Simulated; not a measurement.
## GaP (F-43m): zone-centre modes against carrier density

Aim: how far do free carriers move the optical modes of GaP (F-43m)?

Main program and level: unnamed code; DFT LDA, scalar-relativistic, plane waves, PAW; PAW set soft_1.

## (1) Set-up

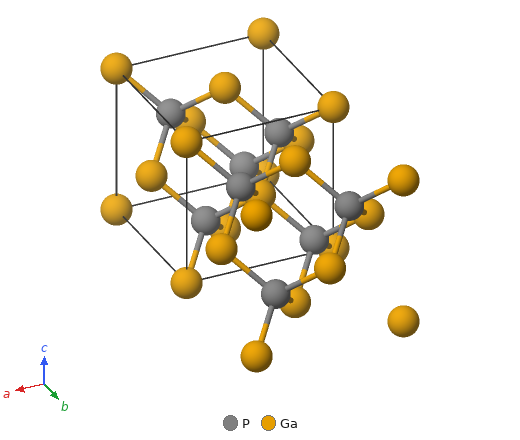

The starting structure, seen from a free direction (phosphorus grey, gallium orange). 1×2×1 cells are drawn. This picture shows the conventional cell, with its axes. Bonds to atoms that aren't drawn are left out. Some periodic images of atoms are drawn too.

## (2) Bringing the structure to rest

Harmonic phonons are second derivatives at a point where the forces vanish, and they are wanted at zero stress, so atoms and cell are relaxed first.

File input.yaml:

```yaml
crystal:
  lattice:
    - [0.0, 2.72525, 2.72525]
    - [2.72525, 0.0, 2.72525]
    - [2.72525, 2.72525, 0.0]
  atoms:
    - { symbol: P, position: [0.75, 0.75, 0.75] }
    - { symbol: Ga, position: [0.0, 0.0, 0.0] }
kpoints:
  mp_grid: { grid: [8, 8, 8] }
hamiltonian:
  xc: lda
  pseudopotentials: { kind: paw, paw: { folder: soft_1 }, xc_functional: pbe }
scf:
  occupations: { method: gaussian, width: 0.02 }
output:
  forces: true
  stress: true
  eigenvalues: true
  write_density: true
  write_potential: true
  elf: true
  volumetric_format: npy
relax:
  adjacent_minimum: "off"
  f_tol: 0.005
  max_steps: 80
  cell: { stress_tol: 0.05 }
```

Launch:

```bash
$ dft run input.yaml --threads 8 --pin off --max-ram 16384MiB --backend cpu --events-out ev --progress --plain --runs-dir out
```

Numbers of over 12 decimals in the logs are rounded to 6 here.

Log:

```text
Engine: dft, aarch64-unknown-linux-gnu
Pseudopotentials: kind: paw
Pseudopotential: P, paw, valence charge 5, recommended cutoff 420 eV (normal), soft_1/P.paw
Pseudopotential: Ga, paw, valence charge 13, recommended cutoff 420 eV (normal), soft_1/Ga.paw
Functional definition: SPW92
  exchange = slater_x
  correlation = pw_c
Crystal: 2 atoms, lattice volume = 40.481 Å³
Basis set: ecut = 420 eV, 749 PW (Γ)
Bands: 13, of which v1, the nominal top of the filled ones, is band 9 counted from 1 (8 counted from 0)
Symmetry: 24 space group operations
Space group: F-43m (ITA 216), of the structure as read, at distance tolerance 3.4e-5 Å
k-points: 29 of 512 (time reversal used)
Non-local potential: P, projectors of the file, l = 0: 2, l = 1: 2, l = 2: 1
Non-local potential: Ga, projectors of the file, l = 0: 2, l = 1: 2, l = 2: 3, l = 3: 1
PAW form: soft (Blöchl's): semilocal exchange-correlation on the pseudo side does not see the compensation charge
PAW frozen core: P, regenerated for the run's functional, and the local potential with it (the file was generated under x = pbe(κ = 0.804, μ = 0.219515), c = pbe(β = 0.066725))
PAW frozen core: Ga, regenerated for the run's functional, and the local potential with it (the file was generated under x = pbe(κ = 0.804, μ = 0.219515), c = pbe(β = 0.066725))
PAW one-centre angular grid: P, 110 points (default); XC on 64 Gauss nodes
PAW one-centre angular grid: Ga, 590 points (default); XC on 64 Gauss nodes
Initial density: superposition of atomic densities (chi_scale 0.1, normalization cell, long waves kept (reshape's long-wave potential 0.00 eV rms))
Initial wavefunctions: pseudopotential atomic-orbital guess
Functional: x = slater, c = lda
SCF iter   1: F=—  HF=-4433.942967 eV  |F-HF|=—  |Δ(HF+E_count)|=         —  Δρ=4.35e-2  dr2=6.37e-1  ethr=3.10e-3  ⟨swp⟩=6.3  Hψ=2616  notcnv=0
preconditioner: auto → none  [insulator: Δε(μ)=1.791 eV  Ē_g=15.372 eV  σ=0.020 eV  W_gap=1.00  n_scr=14 (ndim 8)  ℏωp=24.8 eV  f_vac=0.000  D(μ)=0.00/eV (n_scr^D=0)  ε∞_Penn≈3.6]
SCF iter   2: F=—  HF=-4433.776778 eV  |F-HF|=—  |Δ(HF+E_count)|=   1.66e-1  Δρ=1.99e-2  dr2=9.03e-2  ethr=3.10e-3  ⟨swp⟩=2.1  Hψ=747  notcnv=0
SCF iter   3: F=—  HF=-4433.763041 eV  |F-HF|=—  |Δ(HF+E_count)|=   1.37e-2  Δρ=5.15e-3  dr2=1.12e-2  ethr=5.02e-4  ⟨swp⟩=3.1  Hψ=754  notcnv=0
SCF iter   4: F=—  HF=-4433.758810 eV  |F-HF|=—  |Δ(HF+E_count)|=   4.23e-3  Δρ=2.18e-3  dr2=6.88e-4  ethr=6.22e-5  ⟨swp⟩=3.0  Hψ=846  notcnv=0
SCF iter   5: F=—  HF=-4433.758507 eV  |F-HF|=—  |Δ(HF+E_count)|=   3.04e-4  Δρ=5.05e-4  dr2=4.02e-5  ethr=3.82e-6  ⟨swp⟩=2.0  Hψ=720  notcnv=0
SCF iter   6: F=—  HF=-4433.758506 eV  |F-HF|=—  |Δ(HF+E_count)|=   5.08e-7  Δρ=2.83e-5  dr2=1.86e-7  ethr=2.23e-7  ⟨swp⟩=2.5  Hψ=485  notcnv=0
SCF iter   7: F=-4433.758506 eV  HF=-4433.758506 eV  |F-HF|=1.69e-9  |Δ(HF+E_count)|=   8.60e-8  Δρ=5.85e-6  dr2=6.77e-9  ethr=5.56e-10  ⟨swp⟩=10.5  Hψ=2969  notcnv=0
SCF 1 converged in 7 iterations: F = -4433.758506 eV  dr2 = 6.77e-9
  greatest PAW one-centre occupation: 0.994 electrons in one spin orbital (limit 2), on the Ga atom at site 1 (counted from 0), in its partial waves of l = 2
relax step   1: F+E_penalty+E_count = -4433.75850600 eV  Δ(F+E_penalty+E_count) = +0.000e0 eV  max|allowed force component| = 1.295e-16 eV/Å  Δτ_max = 0.0000 Å  P = -2.743 GPa  Ω = 40.481 Å³  (7 SCF iters, dr2 threshold 1.00e-7 eV, accepted)
Crystal: 2 atoms, lattice volume = 39.562 Å³
Initial density: handed on by an earlier stage of this run
Initial wavefunctions: those handed on with the density
iter 1 solved again at ethr=4.46e-6 eV; its pass at ethr=3.10e-3 eV (dr2=8.02e-4 eV) is discarded
SCF iter   1: F=—  HF=-4433.769373 eV  |F-HF|=—  |Δ(HF+E_count)|=         —  Δρ=1.26e-3  dr2=8.98e-4  ethr=4.46e-6  ⟨swp⟩=2.0  Hψ=2861  notcnv=0
preconditioner: auto → none  [insulator: Δε(μ)=1.470 eV  Ē_g=15.589 eV  σ=0.020 eV  W_gap=1.00  n_scr=14 (ndim 8)  ℏωp=25.0 eV  f_vac=0.002  D(μ)=0.00/eV (n_scr^D=0)  ε∞_Penn≈3.6]
SCF iter   2: F=—  HF=-4433.769086 eV  |F-HF|=—  |Δ(HF+E_count)|=   2.87e-4  Δρ=4.55e-4  dr2=8.34e-5  ethr=4.46e-6  ⟨swp⟩=2.0  Hψ=480  notcnv=0
SCF iter   3: F=—  HF=-4433.769068 eV  |F-HF|=—  |Δ(HF+E_count)|=   1.74e-5  Δρ=1.31e-4  dr2=6.36e-6  ethr=4.63e-7  ⟨swp⟩=2.5  Hψ=499  notcnv=0
SCF iter   4: F=—  HF=-4433.769067 eV  |F-HF|=—  |Δ(HF+E_count)|=   9.73e-7  Δρ=4.69e-5  dr2=4.50e-7  ethr=3.53e-8  ⟨swp⟩=2.0  Hψ=638  notcnv=0
SCF iter   5: F=-4433.769067 eV  HF=-4433.769067 eV  |F-HF|=1.07e-8  |Δ(HF+E_count)|=   1.73e-7  Δρ=1.41e-5  dr2=4.71e-8  ethr=1.11e-9  ⟨swp⟩=11.0  Hψ=3061  notcnv=0
SCF 2 converged in 5 iterations: F = -4433.769067 eV  dr2 = 4.71e-8
relax step   2: F+E_penalty+E_count = -4433.76906728 eV  Δ(F+E_penalty+E_count) = -1.056e-2 eV  max|allowed force component| = 4.915e-17 eV/Å  Δτ_max = 0.0000 Å  P = -0.860 GPa  Ω = 39.562 Å³  energy of the carried Pulay correction = +1.152e-4 eV  (5 SCF iters, dr2 threshold 2.00e-7 eV, accepted)
Crystal: 2 atoms, lattice volume = 39.156 Å³
iter 1 solved again at ethr=9.43e-7 eV; its pass at ethr=3.10e-3 eV (dr2=1.70e-4 eV) is discarded
SCF iter   1: F=—  HF=-4433.770216 eV  |F-HF|=—  |Δ(HF+E_count)|=         —  Δρ=5.77e-4  dr2=1.87e-4  ethr=9.43e-7  ⟨swp⟩=2.7  Hψ=2766  notcnv=0
preconditioner: auto → none  [insulator: Δε(μ)=1.438 eV  Ē_g=15.633 eV  σ=0.020 eV  W_gap=1.00  n_scr=14 (ndim 8)  ℏωp=25.2 eV  f_vac=0.002  D(μ)=0.00/eV (n_scr^D=0)  ε∞_Penn≈3.6]
SCF iter   2: F=—  HF=-4433.770157 eV  |F-HF|=—  |Δ(HF+E_count)|=   5.89e-5  Δρ=2.10e-4  dr2=1.74e-5  ethr=9.43e-7  ⟨swp⟩=2.0  Hψ=479  notcnv=0
SCF iter   3: F=—  HF=-4433.770154 eV  |F-HF|=—  |Δ(HF+E_count)|=   3.48e-6  Δρ=6.36e-5  dr2=1.51e-6  ethr=9.69e-8  ⟨swp⟩=2.2  Hψ=495  notcnv=0
SCF iter   4: F=-4433.770154 eV  HF=-4433.770154 eV  |F-HF|=1.87e-7  |Δ(HF+E_count)|=   2.54e-7  Δρ=2.49e-5  dr2=1.21e-7  ethr=1.11e-9  ⟨swp⟩=12.2  Hψ=3219  notcnv=0
SCF 3 converged in 4 iterations: F = -4433.770154 eV  dr2 = 1.21e-7
  Residual-converged pass: ⟨swp⟩=1.1  Hψ=495  notcnv=0  max |occ|·‖R‖ = 6.9e-9 eV (tolerance 1.0e-8 eV)  dr2=1.21e-7  dr2_onsite=1.26e-7  max |Δocc| = 0.0e0
relax step   3: F+E_penalty+E_count = -4433.77015352 eV  Δ(F+E_penalty+E_count) = -1.086e-3 eV  max|allowed force component| = 3.412e-17 eV/Å  Δτ_max = 0.0000 Å  P = +0.052 GPa  Ω = 39.156 Å³  energy of the carried Pulay correction = +1.669e-4 eV  (4 SCF iters, dr2 threshold 2.00e-7 eV, accepted)
[...]
relax step   4: F+E_penalty+E_count = -4433.77015442 eV  Δ(F+E_penalty+E_count) = -8.992e-7 eV  max|allowed force component| = 2.082e-17 eV/Å  Δτ_max = 0.0000 Å  P = +0.000 GPa  Ω = 39.178 Å³  energy of the carried Pulay correction = +1.640e-4 eV  (4 SCF iters, dr2 threshold 6.84e-9 eV, accepted)
Initial wavefunctions: pseudopotential atomic-orbital guess (no wavefunctions were taken with the density)
iter 1 solved again at ethr=1.52e-6 eV; its pass at ethr=3.10e-3 eV (dr2=2.74e-4 eV) is discarded
SCF iter   1: F=—  HF=-4433.769989 eV  |F-HF|=—  |Δ(HF+E_count)|=         —  Δρ=3.15e-5  dr2=1.18e-7  ethr=1.52e-6  ⟨swp⟩=2.7  Hψ=3590  notcnv=0
eigensolver tolerance schedule: the retry pair's looser diagonalisation over-reported the residual by 2320.98 of it (diagonalisation noise at an unbounded share of the residual, at the tolerance the schedule requests for it); recorded, not acted on — ethr = c·dr2/N_el stays at c = 1.0e-1
SCF iter   2: F=—  HF=-4433.769989 eV  |F-HF|=—  |Δ(HF+E_count)|=   4.06e-7  Δρ=2.52e-5  dr2=1.04e-7  ethr=6.55e-10  ⟨swp⟩=3.6  Hψ=808  notcnv=0
SCF iter   3: F=—  HF=-4433.769989 eV  |F-HF|=—  |Δ(HF+E_count)|=   1.38e-8  Δρ=6.18e-6  dr2=1.95e-8  ethr=5.77e-10  ⟨swp⟩=2.0  Hψ=636  notcnv=0
SCF iter   4: F=—  HF=-4433.769989 eV  |F-HF|=—  |Δ(HF+E_count)|=   1.97e-8  Δρ=8.60e-7  dr2=1.01e-10  ethr=1.08e-10  ⟨swp⟩=2.0  Hψ=636  notcnv=0
SCF iter   5: F=-4433.769989 eV  HF=-4433.769989 eV  |F-HF|=9.09e-13  |Δ(HF+E_count)|=  1.27e-11  Δρ=1.78e-7  dr2=5.12e-12  ethr=1.00e-12  ⟨swp⟩=7.7  Hψ=2069  notcnv=0
SCF 5 converged in 5 iterations: F = -4433.769989 eV  dr2 = 5.12e-12
relax step   5: F+E_penalty+E_count = -4433.76998868 eV  Δ(F+E_penalty+E_count) = +1.657e-4 eV  max|allowed force component| = 3.238e-17 eV/Å  Δτ_max = 0.0000 Å  P = -0.001 GPa  Ω = 39.178 Å³  stress off target by 1.13e-3 GPa  SCF on the basis re-selected at this cell (its energy is not comparable with the rows above)  (5 SCF iters)
basis re-selected at this cell: Δ(F+E_penalty+E_count) = +1.657e-4 eV, ΔP = -0.002 GPa vs the last step (what re-selecting the basis moved, of the pressure what is left beyond the Pulay correction that the steps carried, after the strain that the cell walked since its last selection, with what the two solves' SCF thresholds leave and, on support functions, any second-order correction that the steps lacked; it is no m [...]
SCF converged after 5 iterations
Free energy (F): -4433.769989 eV
Harris-Foulkes:  -4433.769989 eV  (|F-HF|=9.09e-13)
Internal energy: -4433.769989 eV  (E = F + TS)
E sigma→0 (E₀):  -4433.769989 eV
Fermi energy:    7.961660 eV
--- Per-component energies (eV) ---
  E_band       = -58.601960
  E_kinetic    = 182.113094
  E_local      = -1658.795357  (includes V_loc(G=0)·N_el)
  E_nonlocal   = -57.270870
  E_hartree    = 1006.425471
  E_xc         = -135.942082
  E_vxc        = -118.581420  (∫ρ·V_xc dr)
  E_paw        = -2445.114668  (= ΣΔE_a)
  E_vpaw       = -418.918162  (= ΣTr[D̂ρ^β])
  E_aug_tail   = -0.000182  (compensation charges beyond the density's cutoff)
  E_ewald      = -1327.031227
  E_core_change = 1.845833  (= ΣΔE_core)
  E_smearing   = -0.000000  (= −TS)
  E_closure    = 0.000000  (closes the sum)
  Σ components = -4433.769989   (vs F -4433.769989, Δ=0.00e0)
--- Forces (eV/Å), atoms counted from 1 ---
  atom   1  P      0.00000000     0.00000000    -0.00000000
  atom   2  Ga    -0.00000000    -0.00000000    -0.00000000
  max |Σ_I F_I| component: 4.74e-17 eV/Å
--- Stress (GPa, compression-positive) ---
       -0.001126      -0.000000       0.000000
       -0.000000      -0.001126      -0.000000
        0.000000       0.000000      -0.001126
  P = ⅓ Tr σ = -0.0011 GPa (-0.011 kbar)
--- Band table (eV; the first three rows and the last of 29) ---
  k-point 0: bands = [... 5 lower, -5.5218, 7.2465, 7.2465, 7.2465, 9.1264, 11.0243, 11.0243, 11.0243]
  k-point 1: bands = [... 5 lower, -5.3106, 5.5643, 7.0000, 7.0000, 9.7031, 11.3918, 11.3918, 11.6614]
  k-point 2: bands = [... 5 lower, -4.7103, 3.2370, 6.5427, 6.5427, 9.3482, 11.9111, 11.9111, 13.5939]
  k-point 28: bands = [... 5 lower, -2.2607, 0.4620, 3.4688, 3.6118, 11.8454, 12.1517, 13.2438, 13.3036]
--- Relaxed structure (4 steps of the walk, 4 accepted, 1 SCFs on fresh bases) ---
  F+E_penalty+E_count = -4433.76998868 eV   max|allowed force component| = 3.238e-17 eV/Å   (the final SCF, on the basis selected at the relaxed cell)
  cell:  # Å, volume = 39.1785 Å³
    - [0, 2.695706, 2.695706]
    - [2.695706, 0, 2.695706]
    - [2.695706, 2.695706, 0]
  atoms:
    - { symbol: P, position: [0.750000, 0.750000, 0.750000] }
    - { symbol: Ga, position: [0, 0, 0] }
```

It took 2.2 s on 8 threads of Arm Neoverse V2, shared host; peak memory 0.34 GiB.

The steps of the relaxation:

| step | energy less that of the first step (eV) | largest force component (eV/Å) | pressure (GPa) | volume (Å³) |
| --- | --- | --- | --- | --- |
| 1 | 0.0000 | 0.0000 | -2.74 | 40.48 |
| 2 | -0.0106 | 0.0000 | -0.86 | 39.56 |
| 3 | -0.0116 | 0.0000 | 0.05 | 39.16 |
| 4 | -0.0116 | 0.0000 | 0.00 | 39.18 |
| 5* | -0.0115 | 0.0000 | 0.00 | 39.18 |

Relaxation steps marked * repeat the geometry before them on a plane-wave basis chosen anew for their cell, so energy and pressure can jump there.

Forces are held to the 24 operations that the run works with; a distortion that breaks them can't arise in this run.

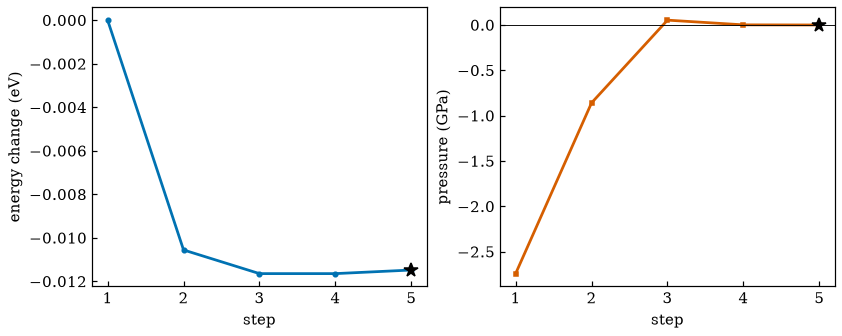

Energy and pressure along the relaxation. Stars mark steps on a basis chosen anew.

| conventional cell, symmetrised | before | after | change |
| --- | --- | --- | --- |
| a (Å) | 5.451 | 5.391 | -1.1 % |
| b (Å) | 5.451 | 5.391 | -1.1 % |
| c (Å) | 5.451 | 5.391 | -1.1 % |
| volume (Å³/atom) | 20.24 | 19.59 | -3.2 % |

The relaxed structure:

```
P Ga
1.0
     0.00000    2.69571    2.69571
     2.69571    0.00000    2.69571
     2.69571    2.69571    0.00000
P Ga
1 1
Direct
  0.75000 0.75000 0.75000
  0.00000 0.00000 0.00000
```

This step gave:

```yaml
pressure: -0.001126 GPa
gap_on_the_k_mesh: 1.430 eV
volume_per_atom: 19.59 Å³
```

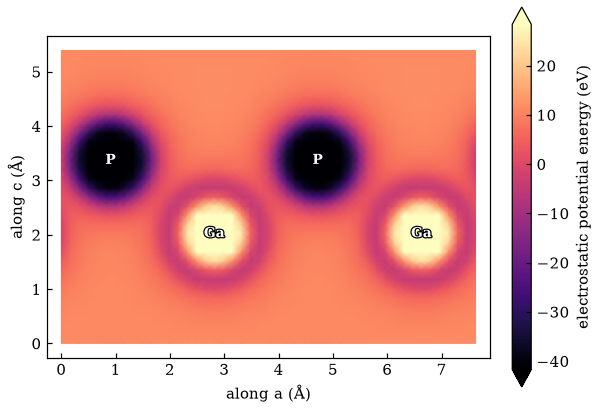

Electrostatic potential energy in the ac plane of a cell with a along [110], b along [-110] and c along [001] of the cube at fractional y = 0.000, with atoms of P and Ga within 0.2 Å of it. With pseudopotentials it is smooth inside the atoms' cores, unlike the true potential. The map starts off the cell's origin, so that atoms lie inside it.

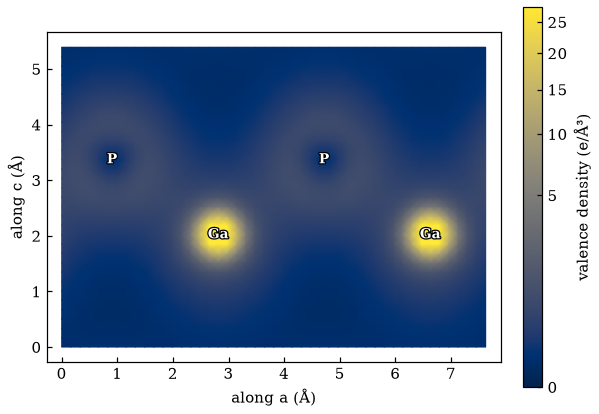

Valence density in the ac plane of a cell with a along [110], b along [-110] and c along [001] of the cube at fractional y = 0.000, with atoms of P and Ga within 0.2 Å of it. It is the smooth field of the valence electrons, not physical close to the nuclei. The map starts off the cell's origin, so that atoms lie inside it. The colour scale is stretched toward low values.

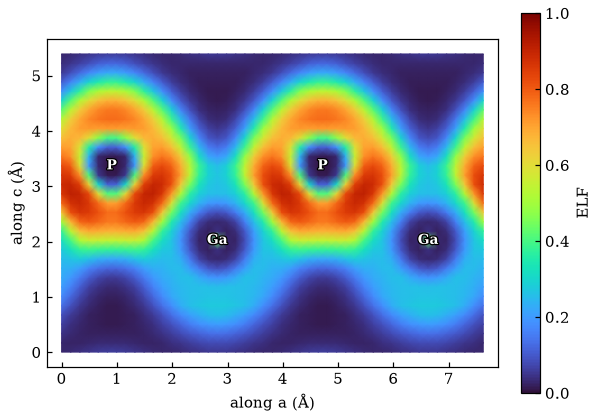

ELF in the ac plane of a cell with a along [110], b along [-110] and c along [001] of the cube at fractional y = 0.000, with atoms of P and Ga within 0.2 Å of it. It is the smooth field of the valence electrons, not physical close to the nuclei. The map starts off the cell's origin, so that atoms lie inside it.

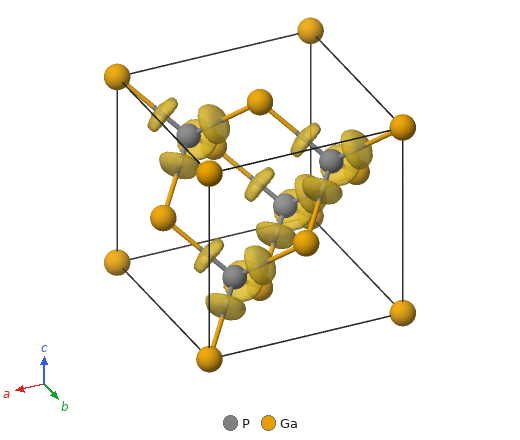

Surface of ELF = 0.83. Bonds to atoms that aren't drawn are left out.

In this step the volume went from 20.24 to 19.59 Å³/atom.

## (3) Tight relaxation

Phonons need small forces and stress, so the relaxation is finished with tight tolerances on 8×8×8 k points.

input.yaml, the sections that differ from step 2:

```yaml
crystal:
  lattice:
    - [0.0, 2.6957056919, 2.6957056919]
    - [2.6957056919, 0.0, 2.6957056919]
    - [2.6957056919, 2.6957056919, 0.0]
  atoms:
    - { symbol: P, position: [0.75, 0.75, 0.75] }
    - { symbol: Ga, position: [0.0, 0.0, 0.0] }
scf:
  occupations: { method: fixed }
output:
  forces: true
  stress: true
  eigenvalues: true
relax:
  adjacent_minimum: "off"
  f_tol: 0.001
  max_steps: 60
  cell: { stress_tol: 0.01 }
# kpoints, hamiltonian: as in step 2
```

Log:

```text
[...]
Crystal: 2 atoms, lattice volume = 39.178 Å³
Basis set: ecut = 420 eV, 749 PW (Γ)
Bands: 13, of which v1, the nominal top of the filled ones, is band 9 counted from 1 (8 counted from 0)
Symmetry: 24 space group operations
[...]
k-points: 29 of 512 (time reversal used)
[...]
k-point 28: bands = [... 5 lower, -2.2607, 0.4620, 3.4688, 3.6118, 11.8454, 12.1517, 13.2438, 13.3036]
--- Relaxed structure (1 steps of the walk, 1 accepted, 1 SCFs on fresh bases) ---
[...]
cell:  # Å, volume = 39.1785 Å³
    - [0.0, 2.6957056919, 2.6957056919]
    - [2.6957056919, 0.0, 2.6957056919]
    - [2.6957056919, 2.6957056919, 0.0]
  atoms:
    - { symbol: P, position: [0.750000, 0.750000, 0.750000] }
    - { symbol: Ga, position: [0.0, 0.0, 0.0] }
[key lines of the parts left out:]
SCF converged after 6 iterations
Free energy (F): -4433.769989 eV
Fermi energy:    7.246466 eV
P = ⅓ Tr σ = -0.0011 GPa (-0.011 kbar)
```

Wall time 0.9 s (8 threads); peak memory 0.34 GiB; 4.8 s of CPU time.

Little changed from the start: no atom moved by 0.005 Å and no cell edge by 0.1 %.

Numbers from this step:

```yaml
pressure: -0.001121 GPa
```

The forces vanish by symmetry and the pressure is -0.001 GPa, within the tolerances set. The cell now holds 19.59 Å³/atom.

## (4) Ground state of a member: no carriers

The cell of the neutral crystal is kept with no carriers. The bands are sampled on 30×30×30 points with Fermi-Dirac filling of 0.03 eV.

input.yaml, the sections that differ from step 3:

```yaml
kpoints:
  mp_grid: { grid: [30, 30, 30] }
scf:
  occupations: { method: fermi_dirac, width: 0.03 }
# crystal, hamiltonian, output: as in step 3
# relax: removed
```

Log:

```text
[...]
Crystal: 2 atoms, lattice volume = 39.178 Å³
Basis set: ecut = 420 eV, 749 PW (Γ)
Bands: 13, of which v1, the nominal top of the filled ones, is band 9 counted from 1 (8 counted from 0)
Symmetry: 24 space group operations
[...]
k-points: 752 of 27000 (time reversal used)
[...]
SCF iter   1: F=—  HF=-4433.967842 eV  |F-HF|=—  |Δ(HF+E_count)|=         —  Δρ=4.49e-2  dr2=6.64e-1  ethr=3.10e-3  ⟨swp⟩=6.4  Hψ=68370  notcnv=0
[...]
SCF iter   7: F=-4433.772876 eV  HF=-4433.772876 eV  |F-HF|=1.74e-9  |Δ(HF+E_count)|=   1.23e-7  Δρ=5.87e-6  dr2=6.74e-9  ethr=5.56e-10  ⟨swp⟩=6.3  Hψ=50134  notcnv=0
SCF 1 converged in 7 iterations: F = -4433.772876 eV  dr2 = 6.74e-9
[...]
SCF converged after 7 iterations
Free energy (F): -4433.772876 eV
[...]
Internal energy: -4433.772876 eV  (E = F + TS)
E sigma→0 (E₀):  -4433.772876 eV
Fermi energy:    7.937695 eV
[...]
--- Stress (GPa, compression-positive) ---
        0.003648       0.000000      -0.000000
       -0.000000       0.003648       0.000000
       -0.000000       0.000000       0.003648
  P = ⅓ Tr σ = 0.0036 GPa (0.036 kbar)
--- Band table (eV; the first three rows and the last of 752) ---
  k-point 0: bands = [... 5 lower, -5.5231, 7.2447, 7.2447, 7.2447, 9.1253, 11.0239, 11.0239, 11.0239]
  k-point 1: bands = [... 5 lower, -5.5079, 7.0502, 7.2245, 7.2245, 9.2571, 11.0466, 11.0544, 11.0544]
  k-point 2: bands = [... 5 lower, -5.4625, 6.5921, 7.1668, 7.1668, 9.5036, 11.1416, 11.1416, 11.1453]
  k-point 751: bands = [... 5 lower, -2.2638, 0.4586, 3.4769, 3.6181, 11.7459, 12.0315, 13.3697, 13.4117]
```

The job ended after 5.5 s (8 threads; peak memory 0.72 GiB; 40 s of CPU time).

The forces vanish by symmetry.

[end of part 1 of 2]

[Logs are printed without paths, hosts, clocks, repeated set-up lines and the standing remarks that a program may print on its own settings, such as how far it seeks lower states.]

[Hosts, paths, dates, database ids (printed as entryN), source tags and the programs' standing remarks are cut or masked in the printed files.]
